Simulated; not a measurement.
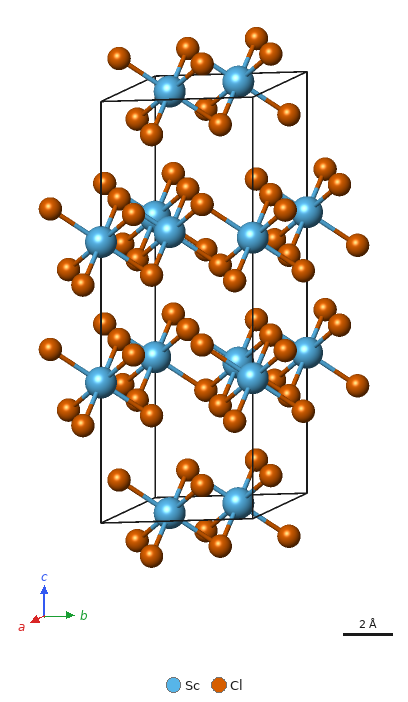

**Figure 1.** The structure as given in the input (ball-and-stick view of the cell 3 times as large as that of the calculation, set on its symmetry axes, seen slightly off an axis; bonded neighbours outside the cell are drawn too). Near neighbours in the crystal (not all of them lie inside the picture): Sc has 6 Cl at 2.58 Å; Cl has 2 Sc at 2.58 Å.

Single-point calculation, with input and output: ScCl₃ (charge +0.5)

The run: single-point calculation of ScCl₃ (8 atoms in the cell, total charge +0.5). Method and program: DFT PBE, scalar-relativistic, plane waves, PAW, no spin polarisation.

The structure derives from an entry of the Crystallography Open Database. Figures and captions count atoms from 1; the log counts them from 0 in places.

**Input**
```yaml
crystal:
  lattice:
    - [-3.192, 5.5287061778, 0.0]
    - [-6.384, 0.0, 0.0]
    - [-3.192, 1.8429020593, 5.9266666667]
  atoms:
    - { symbol: Sc, position: [0.6667, 0.6667, 0.9999] }
    - { symbol: Sc, position: [0.3333, 0.3333, 0.0001] }
    - { symbol: Cl, position: [0.2513, 0.918, 0.246] }
    - { symbol: Cl, position: [0.5847, 0.2513, 0.246] }
    - { symbol: Cl, position: [0.918, 0.5847, 0.246] }
    - { symbol: Cl, position: [0.7487, 0.082, 0.754] }
    - { symbol: Cl, position: [0.4153, 0.7487, 0.754] }
    - { symbol: Cl, position: [0.082, 0.4153, 0.754] }
total_charge: 0.5
basis:
  ecutwfc: 420
  fft_grid_basis: typed
kpoints:
  mp_grid: { grid: [6, 6, 6] }
hamiltonian:
  xc: pbe
  pseudopotentials: { kind: paw }
scf:
  occupations: { method: gaussian, width: 0.05 }
output:
  forces: true
  stress: true
  eigenvalues: true
  bader: true
  write_density: true
  volumetric_format: npy
```

Machine: 2 threads of Arm Neoverse N1, 98 GiB of memory available, shared host.

Run as:
```bash
dft run input.yaml --threads 2 --pin off --max-ram 4096MiB --backend cpu --events-out ev --progress --plain --runs-dir out
```

**What the program printed**
```
Engine: dft, aarch64-unknown-linux-gnu
Pseudopotentials: kind: paw
Pseudopotential: Sc, paw, valence charge 11, recommended cutoff 420 eV (normal), Sc.paw
Pseudopotential: Cl, paw, valence charge 7, recommended cutoff 420 eV (normal), Cl.paw
Functional definition: PBE
  parameter kappa = 0.804
  parameter beta = 0.06672455060314922
  exchange = pbe_x(kappa = kappa, mu = beta*pi^2/3)
  correlation = pbe_c(beta = beta)
Crystal: 8 atoms, lattice volume = 209.183 Å³
Basis set: ecut = 420 eV, 4129 PW (Γ), exchange–correlation on 90×90×96 points (8 copies of the dense FFT grid, shifted against one another)
Bands: 40, of which v1, the nominal top of the filled ones, is band 32 counted from 1 (31 counted from 0)
Symmetry: 6 space group operations
Space group: R-3 (ITA 148), of the structure as read, at distance tolerance 5.9e-5 Å
k-points: 40 of 216
Non-local potential: Sc, projectors of the file, l = 0: 3, l = 1: 2, l = 2: 3, l = 3: 1
Non-local potential: Cl, projectors of the file, l = 0: 2, l = 1: 2, l = 2: 2
PAW form: soft (Blöchl's): semilocal exchange-correlation on the pseudo side does not see the compensation charge
PAW one-centre angular grid: Sc, 590 points (default); XC on 64 Gauss nodes
PAW one-centre angular grid: Cl, 110 points (default); XC on 64 Gauss nodes
Initial density: superposition of atomic densities (neutral atoms scaled as one to the charged cell's electrons: chi_scale 0, normalization atom), corrected by the library's trained network
Initial wavefunctions: pseudopotential atomic-orbital guess
Functional: x = pbe(κ = 0.804, μ = 0.2195149727645171), c = pbe(β = 0.06672455060314922)
SCF iter   1: F=—  HF=-10766.288666 eV  |F-HF|=—  |Δ(HF+E_count)|=         —  Δρ=1.32e-2  dr2=8.22e-1  ethr=1.77e-3  ⟨swp⟩=6.1  Hψ=6752  notcnv=0
preconditioner: auto → LDOS  [metal: Δε(μ)=0.007 eV  Ē_g=7.708 eV  σ=0.050 eV  W_gap=0.08  n_scr=46 (ndim 8)  ℏωp=17.7 eV  f_vac=0.048  D(μ)=9.77/eV (n_scr^D=88)  β→1.0]
SCF iter   2: F=—  HF=-10766.414646 eV  |F-HF|=—  |Δ(HF+E_count)|=   1.26e-1  Δρ=1.75e-2  dr2=1.23e0  ethr=1.29e-3  ⟨swp⟩=3.0  Hψ=3680  notcnv=0  defer=80
SCF iter   3: F=—  HF=-10766.123811 eV  |F-HF|=—  |Δ(HF+E_count)|=   2.91e-1  Δρ=4.48e-3  dr2=7.92e-2  ethr=1.29e-3  ⟨swp⟩=3.0  Hψ=2714  notcnv=0  defer=80
SCF iter   4: F=—  HF=-10766.105780 eV  |F-HF|=—  |Δ(HF+E_count)|=   1.80e-2  Δρ=5.59e-4  dr2=8.35e-4  ethr=1.25e-4  ⟨swp⟩=3.0  Hψ=3317  notcnv=0  defer=80
SCF iter   5: F=—  HF=-10766.105677 eV  |F-HF|=—  |Δ(HF+E_count)|=   1.04e-4  Δρ=1.39e-4  dr2=1.04e-4  ethr=1.31e-6  ⟨swp⟩=2.0  Hψ=2419  notcnv=0  defer=80
SCF iter   6: F=—  HF=-10766.105680 eV  |F-HF|=—  |Δ(HF+E_count)|=   3.07e-6  Δρ=4.19e-5  dr2=4.96e-6  ethr=1.64e-7  ⟨swp⟩=2.0  Hψ=2230  notcnv=0  defer=80
SCF iter   7: F=—  HF=-10766.105703 eV  |F-HF|=—  |Δ(HF+E_count)|=   2.35e-5  Δρ=1.10e-5  dr2=3.85e-7  ethr=7.81e-9  ⟨swp⟩=2.0  Hψ=2790  notcnv=0  defer=80
SCF iter   8: F=-10766.105703 eV  HF=-10766.105703 eV  |F-HF|=3.75e-8  |Δ(HF+E_count)|=   1.41e-7  Δρ=4.62e-6  dr2=4.69e-8  ethr=1.57e-10  ⟨swp⟩=9.9  Hψ=6792  notcnv=0
SCF 1 converged in 8 iterations: F = -10766.105703 eV  dr2 = 4.69e-8
  greatest PAW one-centre occupation: 0.998 electrons in one spin orbital (limit 2), on the Sc atom at site 1 (counted from 0), in its partial waves of l = 0
```

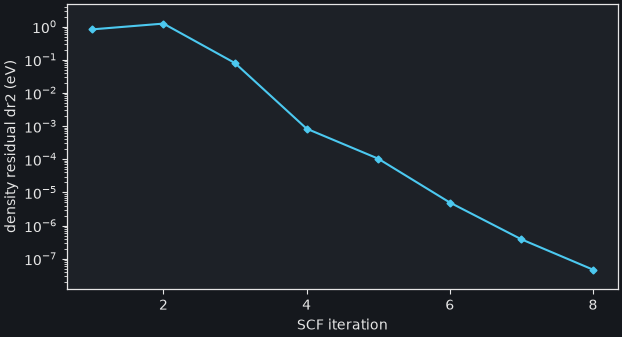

**Figure 2.** Convergence of the self-consistent field: density residual dr2 against the SCF iteration. The residual falls almost steadily, with no more than small rises.

```
SCF converged after 8 iterations
Free energy (F): -10766.105703 eV
Harris-Foulkes:  -10766.105703 eV  (|F-HF|=3.75e-8)
Internal energy: -10766.093259 eV  (E = F + TS)
E sigma→0 (E₀):  -10766.099481 eV
Entropy (-TS):   -0.012444 eV (-1.556 meV/atom)
Fermi energy:    1.744840 eV
--- Per-component energies (eV) ---
  E_band       = -607.918303
  E_kinetic    = 1472.746371
  E_local      = -3942.993647  (includes V_loc(G=0)·N_el)
  E_nonlocal   = 326.474086
  E_hartree    = 1362.424761
  E_xc         = -845.485637
  E_vxc        = -982.412639  (∫ρ·V_xc dr)
  E_paw        = -5861.963246  (= ΣΔE_a)
  E_vpaw       = -206.584722  (= ΣTr[D̂ρ^β])
  E_aug_tail   = 0.000562  (compensation charges beyond the density's cutoff)
  E_ewald      = -3277.296509
  E_smearing   = -0.012444  (= −TS)
  E_closure    = 0.000000  (closes the sum)
  E_deformation_potential = 5.137715  (in the stress; not in F)
  Σ components = -10766.105703   (vs F -10766.105703, Δ=0.00e0)
--- Forces (eV/Å), atoms counted from 1 ---
  atom   1  Sc     0.00000000    -0.00000000    -0.00026462
  atom   2  Sc    -0.00000000     0.00000000     0.00026462
  atom   3  Cl    -0.28134703     0.50081282    -0.66106995
  atom   4  Cl    -0.29304311    -0.49406009    -0.66106995
  atom   5  Cl     0.57439014    -0.00675273    -0.66106995
  atom   6  Cl     0.28134703    -0.50081282     0.66106995
  atom   7  Cl     0.29304311     0.49406009     0.66106995
  atom   8  Cl    -0.57439014     0.00675273     0.66106995
  max |Σ_I F_I| component: 1.11e-16 eV/Å
--- Stress (GPa, compression-positive) ---
       -2.266961      -0.000005       0.000000
        0.000005      -2.266961      -0.000000
        0.000000      -0.000000      -3.216422
  P = ⅓ Tr σ = -2.5834 GPa (-25.834 kbar)
--- Band table (eV; the first three rows and the last of 40) ---
  k-point 0: bands = ["-46.8294", "-46.8230", "-25.4133", "-25.4133", "-25.3941", "-25.3749", "-25.3638", "-25.3638", "-11.6503", "-11.0172", "-11.0172", "-10.9989", "-10.9568", "-10.9568", "-1.0138", "-0.5138", "-0.3411", "-0.3411", "-0.2912", "-0.2912", "0.1255", "0.3638", "0.3638", "0.4388", "0.6458", "0.6458", "0.7547", "1.6714", "1.6714", "1.7753", "1.7753", "1.8768", "5.4264", "5.4264", "5.5157", "5.6322", "5.7956", "5.7956", "6.7538", "6.7538"]
  k-point 1: bands = ["-46.8294", "-46.8230", "-25.4133", "-25.4133", "-25.3942", "-25.3749", "-25.3638", "-25.3638", "-11.6183", "-11.0383", "-11.0167", "-11.0167", "-10.9575", "-10.9575", "-0.8872", "-0.5550", "-0.3700", "-0.3700", "-0.2024", "-0.2024", "0.2080", "0.3394", "0.3551", "0.3551", "0.6223", "0.6223", "0.8281", "1.6382", "1.6382", "1.6537", "1.7537", "1.7537", "5.4260", "5.4260", "5.5334", "5.6273", "5.8072", "5.8072", "6.7534", "6.7534"]
  k-point 2: bands = ["-46.8294", "-46.8230", "-25.4133", "-25.4133", "-25.3942", "-25.3748", "-25.3638", "-25.3638", "-11.5366", "-11.1348", "-11.0158", "-11.0158", "-10.9588", "-10.9588", "-0.6305", "-0.5484", "-0.3300", "-0.3300", "-0.1371", "-0.1371", "0.2059", "0.3397", "0.3397", "0.3862", "0.5998", "0.5998", "0.8308", "1.2006", "1.5644", "1.5644", "1.7056", "1.7056", "5.4280", "5.4280", "5.5586", "5.6171", "5.8247", "5.8247", "6.7702", "6.7702"]
  k-point 39: bands = ["-46.8262", "-46.8262", "-25.4204", "-25.3902", "-25.3902", "-25.3830", "-25.3830", "-25.3568", "-11.2607", "-11.2151", "-11.1289", "-11.0674", "-11.0059", "-10.9638", "-0.7412", "-0.6126", "-0.5045", "-0.3307", "-0.2190", "0.0908", "0.1980", "0.2429", "0.3132", "0.5428", "0.8210", "0.9247", "1.0971", "1.2908", "1.3483", "1.4521", "1.6012", "1.6472", "5.1689", "5.1851", "5.2386", "5.8611", "5.9649", "5.9904", "6.7877", "6.8122"]
--- Bader charges: 8 sites ---
  site symbol  charge [e]  shift [e]
     0     Sc      1.9731     0.0005
     1     Sc      1.9731     0.0005
     2     Cl     -0.5744     0.0002
     3     Cl     -0.5744     0.0002
     4     Cl     -0.5744     0.0002
     5     Cl     -0.5744     0.0002
     6     Cl     -0.5744     0.0002
     7     Cl     -0.5744     0.0002
  estimated error of the sums over rays = 2.8e-4 e
```

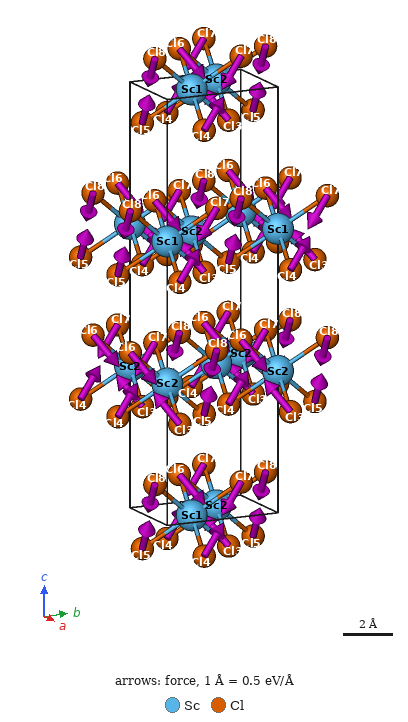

**Figure 3.** Forces on the atoms as pink arrows (ball-and-stick view of the cell 3 times as large as that of the calculation, set on its symmetry axes, seen slightly off an axis; bonded neighbours outside the cell are drawn too; atoms are numbered from 1 in the order of the input). The largest act on all 6 Cl atoms (0.88 eV/Å). The geometry is not a stationary point of this energy.

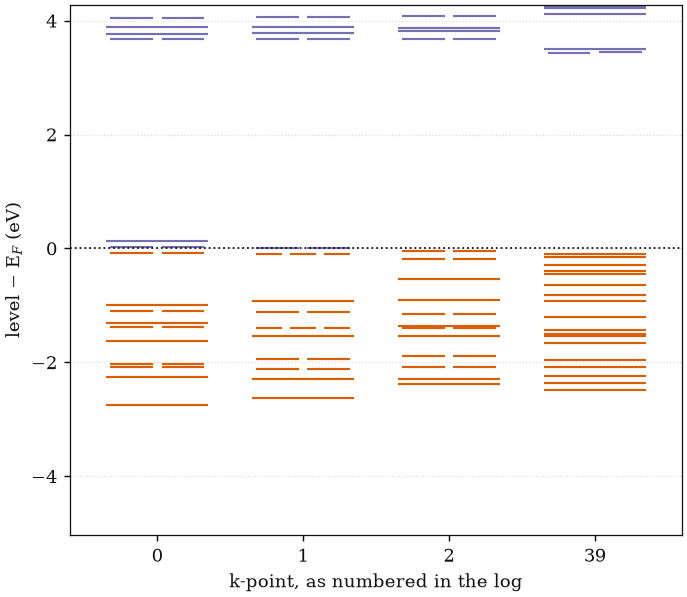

**Figure 4.** Kohn–Sham levels near the Fermi level (dotted) at the few k-points that the log prints; levels within 0.02 eV of each other stand side by side. The system is metallic on the full mesh.

**Summary**

- outcome: converged
- space group (tolerance 0.01 Å): R-3 (148)
- electrons treated: 63.500
- free energy: −10766.1057 eV
- Fermi energy: 1.745 eV
- gap on the k-point mesh: none (metallic)
- pressure: −2.58 GPa
- largest force (length of the vector): 0.876 eV/Å
- wall time: 56 s (CPU time 1.8 min)
- peak memory: 0.61 GiB
